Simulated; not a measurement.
# C₃H₆OSi: molecular dynamics (part 1 of 2)

The run: molecular dynamics of C₃H₆OSi. Method and program: RKS BLYP-d3bj/def2-SVP.

The geometry comes from this level: PBE0-D4/def2-TZVP. Figures and captions count atoms from 1; the log counts them from 0 in places.

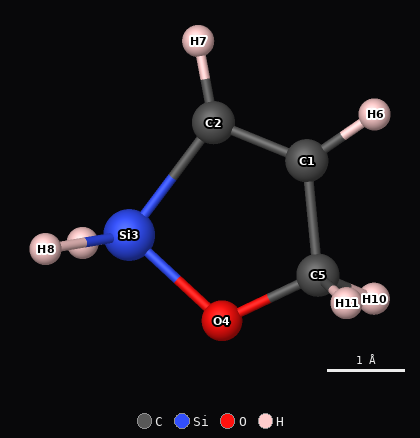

The input geometry (ball-and-stick view, seen at a tilt; atoms are numbered from 1 in the order of the input).

## Results in brief

| quantity | value |
| --- | --- |
| outcome | finished |
| mean temperature over the second half | 470 K |
| trajectory | 20 steps, 10 fs |
| ensemble | nvt_nose_hoover |
| temperature in the input | 1500 K |
| time step | 0.5 fs |
| potential energy (last step) | −13124.4162 eV |
| mean-field energy (last step) | −13123.8850 eV |
| dispersion energy (last step) | −0.5312 eV |
| SCF solution under orbital rotations (last step) | stable |
| largest force (length of the vector) (last step) | 4.581 eV/Å |
| dipole moment (last step) | 1.49 D |
| hardware | 4 threads of Arm Neoverse V1, 23 GiB of memory available, shared host |
| wall time | 22 s (CPU time 81 s) |
| peak memory | 0.14 GiB |

So short a trajectory is not equilibrated. The temperature stays far from the 1500 K of the thermostat over the second half: the run isn't equilibrated.

## Input file
```yaml
crystal:
  periodic: [false, false, false]
  atoms:
    - {symbol: C, position_ang: [0.180869, 1.032674, -0.502653]}
    - {symbol: C, position_ang: [0.549524, 0.813569, 0.760604]}
    - {symbol: Si, position_ang: [0.083019, -0.940201, 1.126040]}
    - {symbol: O, position_ang: [-0.544606, -1.230290, -0.383350]}
    - {symbol: C, position_ang: [-0.461708, -0.106889, -1.233674]}
    - {symbol: H, position_ang: [0.316216, 1.975438, -1.028367]}
    - {symbol: H, position_ang: [1.020839, 1.576925, 1.366423]}
    - {symbol: H, position_ang: [1.214276, -1.857436, 1.431169]}
    - {symbol: H, position_ang: [-0.942988, -1.126051, 2.187611]}
    - {symbol: H, position_ang: [-1.468210, 0.171495, -1.573587]}
    - {symbol: H, position_ang: [0.118169, -0.366335, -2.129515]}
basis:
  gaussian: {orbitals: def2-SVP}
hamiltonian: {xc: {name: BLYP}, dispersion: d3bj}
md: {timestep: 0.5 fs, n_steps: 20, ensemble: nvt_nose_hoover, temperature: 1500, initial_velocities: maxwell_boltzmann, seed: 339}
```

Run as:
```bash
dft run in.yaml --threads 4 --pin off --events-out ev --progress --plain --max-ram 10444MiB
```

## What the program printed
```
Functional definition: BLYP
  name "BLYP"
  cite "Becke, Phys. Rev. A 38, 3098 (1988) doi:10.1103/PhysRevA.38.3098"
  cite "Lee, Yang & Parr, Phys. Rev. B 37, 785 (1988) doi:10.1103/PhysRevB.37.785"
  parameter beta = 0.0042
  parameter a = 0.04918
  parameter b = 0.132
  parameter c = 0.2533
  parameter d = 0.349
  exchange = b88_x(beta = beta)
  correlation = lyp_c(a = a, b = b, c = c, d = d)
1161 factors; their error is unknown
mean field evaluation 1: about -13114.4249 eV, gradient 6.5e1 eV
mean field evaluation 2: about -13092.3793 eV, gradient 1.2e2 eV
mean field evaluation 4: about -13124.6487 eV, gradient 1.0e1 eV
mean field evaluation 8: about -13124.8727 eV, gradient 1.2e-1 eV
mean field evaluation 16: about -13124.7942 eV, gradient 2.2e-3 eV
mean field -13124.79420560 eV, -482.3272907507 hartree, gradient 7.0e-5 eV, S^2 0.000000; 0 other end points of the search recorded, 0 dependent functions left out
the calculation of the forces begins
reference -13124.79453428 eV, -482.3273028294 hartree; 23, 23 occupied and 81, 81 virtual orbitals, 1161 factors
md step     0: t =     0.00 fs  T =  1500.0 K  F+E_penalty+E_count = -13125.32987839 eV  E_kin = 1.745010 eV  conserved = -13123.58486841 eV  (29 SCF iters)
these checks for a lower state are left out or cut short: starts, cluster_reference, orbital_swaps, neighbouring_geometries, increment
1161 factors; their error is unknown
mean field -13124.74319232 eV, -482.3254160472 hartree, gradient 8.2e-6 eV, S^2 0.000000; 0 other end points of the search recorded, 0 dependent functions left out
[... from here on the field's lines of each further geometry are left out, up to the last ...]
md step     1: t =     0.50 fs  T =  1456.5 K  F+E_penalty+E_count = -13125.27887978 eV  E_kin = 1.694423 eV  conserved = -13123.58445733 eV  (32 SCF iters, 3 dispersion substeps)
md step     2: t =     1.00 fs  T =  1356.0 K  F+E_penalty+E_count = -13125.16012000 eV  E_kin = 1.577519 eV  conserved = -13123.58260471 eV  (32 SCF iters, 3 dispersion substeps)
md step     3: t =     1.50 fs  T =  1223.4 K  F+E_penalty+E_count = -13125.00319443 eV  E_kin = 1.423176 eV  conserved = -13123.58003141 eV  (32 SCF iters, 3 dispersion substeps)
md step     4: t =     2.00 fs  T =  1090.9 K  F+E_penalty+E_count = -13124.84729894 eV  E_kin = 1.269076 eV  conserved = -13123.57825734 eV  (32 SCF iters, 3 dispersion substeps)
md step     5: t =     2.50 fs  T =   980.9 K  F+E_penalty+E_count = -13124.71937121 eV  E_kin = 1.141170 eV  conserved = -13123.57827141 eV  (32 SCF iters, 3 dispersion substeps)
md step     6: t =     3.00 fs  T =   894.6 K  F+E_penalty+E_count = -13124.62010391 eV  E_kin = 1.040713 eV  conserved = -13123.57951225 eV  (33 SCF iters, 3 dispersion substeps)
md step     7: t =     3.50 fs  T =   817.5 K  F+E_penalty+E_count = -13124.53144544 eV  E_kin = 0.951022 eV  conserved = -13123.58061078 eV  (33 SCF iters, 3 dispersion substeps)
md step     8: t =     4.00 fs  T =   735.3 K  F+E_penalty+E_count = -13124.43594912 eV  E_kin = 0.855449 eV  conserved = -13123.58076812 eV  (33 SCF iters, 3 dispersion substeps)
md step     9: t =     4.50 fs  T =   644.2 K  F+E_penalty+E_count = -13124.32912291 eV  E_kin = 0.749385 eV  conserved = -13123.58009795 eV  (33 SCF iters, 3 dispersion substeps)
md step    10: t =     5.00 fs  T =   550.3 K  F+E_penalty+E_count = -13124.21889242 eV  E_kin = 0.640235 eV  conserved = -13123.57911684 eV  (33 SCF iters, 3 dispersion substeps)
md step    11: t =     5.50 fs  T =   464.9 K  F+E_penalty+E_count = -13124.11856775 eV  E_kin = 0.540869 eV  conserved = -13123.57826155 eV  (33 SCF iters, 3 dispersion substeps)
md step    12: t =     6.00 fs  T =   398.2 K  F+E_penalty+E_count = -13124.04033228 eV  E_kin = 0.463262 eV  conserved = -13123.57773817 eV  (33 SCF iters, 3 dispersion substeps)
md step    13: t =     6.50 fs  T =   356.8 K  F+E_penalty+E_count = -13123.99187984 eV  E_kin = 0.415087 eV  conserved = -13123.57756866 eV  (33 SCF iters, 3 dispersion substeps)
md step    14: t =     7.00 fs  T =   343.0 K  F+E_penalty+E_count = -13123.97583892 eV  E_kin = 0.399062 eV  conserved = -13123.57766894 eV  (33 SCF iters, 3 dispersion substeps)
md step    15: t =     7.50 fs  T =   355.9 K  F+E_penalty+E_count = -13123.99088773 eV  E_kin = 0.413999 eV  conserved = -13123.57791190 eV  (33 SCF iters, 3 dispersion substeps)
md step    16: t =     8.00 fs  T =   392.5 K  F+E_penalty+E_count = -13124.03361486 eV  E_kin = 0.456625 eV  conserved = -13123.57817104 eV  (33 SCF iters, 3 dispersion substeps)
md step    17: t =     8.50 fs  T =   449.9 K  F+E_penalty+E_count = -13124.10038090 eV  E_kin = 0.523389 eV  conserved = -13123.57836868 eV  (30 SCF iters, 3 dispersion substeps)
md step    18: t =     9.00 fs  T =   525.6 K  F+E_penalty+E_count = -13124.18838880 eV  E_kin = 0.611477 eV  conserved = -13123.57853429 eV  (33 SCF iters, 3 dispersion substeps)
md step    19: t =     9.50 fs  T =   617.4 K  F+E_penalty+E_count = -13124.29512059 eV  E_kin = 0.718218 eV  conserved = -13123.57883569 eV  (33 SCF iters, 3 dispersion substeps)
the calculation of the forces begins
reference -13123.88499626 eV, -482.2938779238 hartree; 23, 23 occupied and 81, 81 virtual orbitals, 1161 factors
1161 factors; their error is unknown
mean field evaluation 192: about -13123.8847 eV, gradient 5.3e-2 eV
mean field -13123.88466146 eV, -482.2938656203 hartree, gradient 1.7e-5 eV, S^2 0.000000; 1 other end points of the search recorded, 0 dependent functions left out
the calculation of the forces begins
reference -13123.88499626 eV, -482.2938779238 hartree; 23, 23 occupied and 81, 81 virtual orbitals, 1161 factors
md step    20: t =    10.00 fs  T =   720.9 K  F+E_penalty+E_count = -13124.41582560 eV  E_kin = 0.838640 eV  conserved = -13123.57950510 eV  (28 SCF iters, 3 dispersion substeps)
```

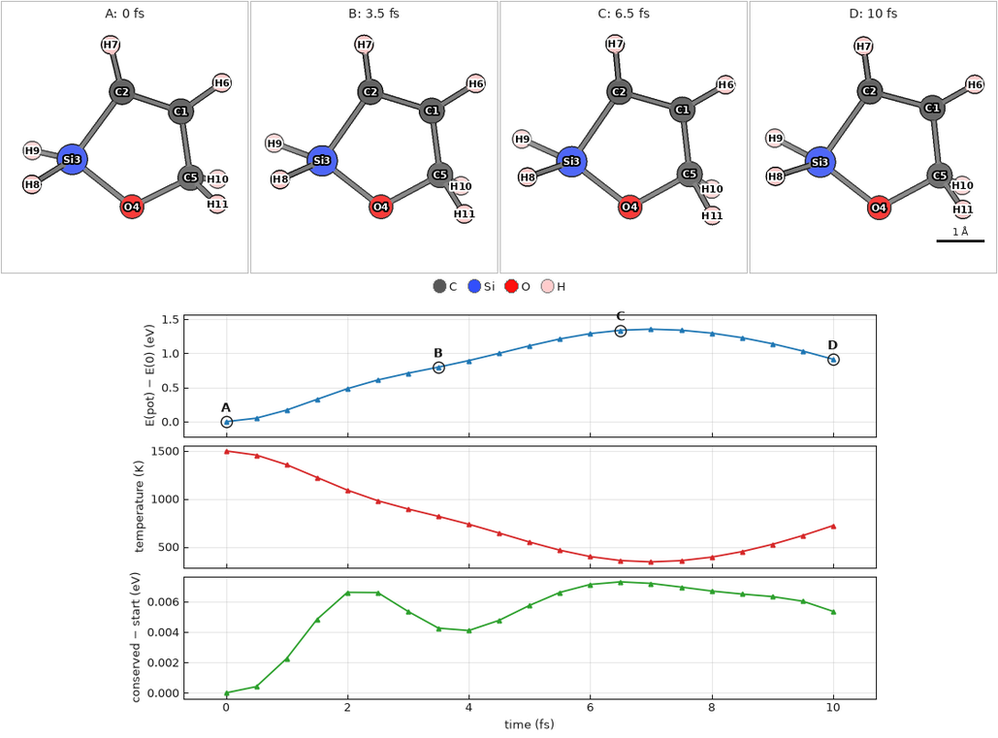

Frames of the molecular dynamics (ball-and-stick, seen at a tilt) above the curves, on which the letters mark them. The trajectory kept here has 21 frames over 10 fs. The temperature starts at 1500 K, ranges from 343 to 1500 K and averages 470 K over the second half. The potential energy ends 0.914 eV above its first value. The conserved quantity stays within 0.0073 eV. After an unweighted best fit of the last frame on the first, the root-mean-square displacement is 0.12 Å.

```
Total energy: -13124.41616039 eV, -482.3133978456 hartree
Atom 0 at     0.144773     1.128945    -0.525539 Å, force     0.964699    -2.322251     1.571197 eV/Å
Atom 1 at     0.586372     0.821737     0.764207 Å, force    -0.795313     0.540721    -2.331451 eV/Å
Atom 2 at     0.033829    -0.987212     1.120402 Å, force     2.909320     1.625300     3.054383 eV/Å
Atom 3 at    -0.495490    -1.262843    -0.374242 Å, force    -0.732008    -0.280300    -1.275112 eV/Å
Atom 4 at    -0.431247    -0.060585    -1.228423 Å, force    -4.435806    -0.945307     0.642287 eV/Å
Atom 5 at     0.356048     1.984546    -1.144878 Å, force     0.142389     0.949771    -0.144012 eV/Å
Atom 6 at     1.194863     1.598338     1.226137 Å, force     0.047798     0.102731     0.748182 eV/Å
Atom 7 at     1.285770    -1.746286     1.599037 Å, force    -0.492558    -0.158687    -0.544681 eV/Å
Atom 8 at    -0.739301    -0.946673     2.393186 Å, force    -0.859266    -0.316199    -0.194845 eV/Å
Atom 9 at    -1.587618     0.013917    -1.540313 Å, force     1.742255     0.634679     0.376782 eV/Å
Atom 10 at    -0.032417    -0.499500    -2.099697 Å, force     1.508491     0.169542    -1.902731 eV/Å
Dipole moment:    -0.017507     0.219846    -0.217433 e Å
```

## Trajectory as extended XYZ (Å, eV, eV/Å), 19 of the 21 frames kept, from step=0 to step=20
```
11
Properties=species:S:1:pos:R:3:forces:R:3 step=0 time_fs=0.0 energy=-13125.32988 temperature=1500.0
C     0.1809    1.0327   -0.5027   -0.1259   0.2949  -0.6451
C     0.5495    0.8136    0.7606    0.2137  -0.1048   0.7108
Si    0.0830   -0.9402    1.1260    0.2814  -0.2678   1.0614
O    -0.5446   -1.2303   -0.3834   -0.4684  -0.7281  -0.6318
C    -0.4617   -0.1069   -1.2337   -0.0270  -0.0121  -0.0648
H     0.3162    1.9754   -1.0284    0.0723   0.4971  -0.2746
H     1.0208    1.5769    1.3664    0.2543   0.4073   0.3320
H     1.2143   -1.8574    1.4312    0.2069  -0.1529   0.0847
H    -0.9430   -1.1261    2.1876   -0.1631  -0.0274   0.2144
H    -1.4682    0.1715   -1.5736   -0.5111   0.1788  -0.2573
H     0.1182   -0.3663   -2.1295    0.2669  -0.0850  -0.5299
11
Properties=species:S:1:pos:R:3:forces:R:3 step=1 time_fs=0.5 energy=-13125.27888 temperature=1456.5
C     0.1769    1.0362   -0.5048    0.1400   0.5129  -0.4742
C     0.5516    0.8121    0.7633    0.0641  -0.0274   0.2116
Si    0.0802   -0.9430    1.1229    0.1010  -0.1293   1.5296
O    -0.5414   -1.2308   -0.3820   -0.4942  -0.7527  -0.5767
C    -0.4595   -0.0988   -1.2306    0.8734  -0.7941  -0.0671
H     0.3196    1.9803   -1.0446    0.0347   0.2521  -0.0744
H     1.0314    1.5817    1.3497    0.2830   0.4395   0.4417
H     1.2130   -1.8427    1.4418    0.2838  -0.2531   0.0774
H    -0.9415   -1.1158    2.2227    0.0471  -0.0007  -0.1067
H    -1.4437    0.1368   -1.5598   -1.6192   0.5908  -0.6164
H     0.1005   -0.4011   -2.1341    0.2863   0.1619  -0.3448
11
Properties=species:S:1:pos:R:3:forces:R:3 step=2 time_fs=1.0 energy=-13125.16012 temperature=1356.0
C     0.1730    1.0398   -0.5071    0.4001   0.7397  -0.3116
C     0.5537    0.8106    0.7661   -0.0530   0.0965  -0.2345
Si    0.0775   -0.9458    1.1200   -0.0348   0.0093   1.9870
O    -0.5382   -1.2315   -0.3807   -0.5124  -0.7776  -0.5301
C    -0.4570   -0.0909   -1.2275    1.8112  -1.5419  -0.1132
H     0.3231    1.9857   -1.0610   -0.0066   0.0053   0.1292
H     1.0427    1.5876    1.3340    0.2811   0.4216   0.5097
H     1.2124   -1.8286    1.4526    0.3478  -0.3414   0.0681
H    -0.9399   -1.1055    2.2575    0.2261   0.0153  -0.4079
H    -1.4231    0.1035   -1.5476   -2.7437   0.9434  -0.9759
H     0.0835   -0.4355   -2.1395    0.2841   0.4299  -0.1208
11
Properties=species:S:1:pos:R:3:forces:R:3 step=3 time_fs=1.5 energy=-13125.00319 temperature=1223.4
C     0.1692    1.0436   -0.5095    0.6484   0.9519  -0.1503
C     0.5558    0.8092    0.7688   -0.1324   0.2683  -0.6197
Si    0.0747   -0.9486    1.1172   -0.1176   0.1440   2.4242
O    -0.5351   -1.2323   -0.3795   -0.5226  -0.8017  -0.4950
C    -0.4542   -0.0832   -1.2245    2.5293  -2.1920  -0.2477
H     0.3266    1.9912   -1.0770   -0.0482  -0.2213   0.3220
H     1.0547    1.5944    1.3196    0.2452   0.3500   0.5368
H     1.2126   -1.8153    1.4635    0.3945  -0.4144   0.0553
H    -0.9377   -1.0952    2.2913    0.3695   0.0210  -0.6798
H    -1.4091    0.0725   -1.5376   -3.6428   1.1873  -1.2583
H     0.0671   -0.4688   -2.1453    0.2767   0.7069   0.1125
```
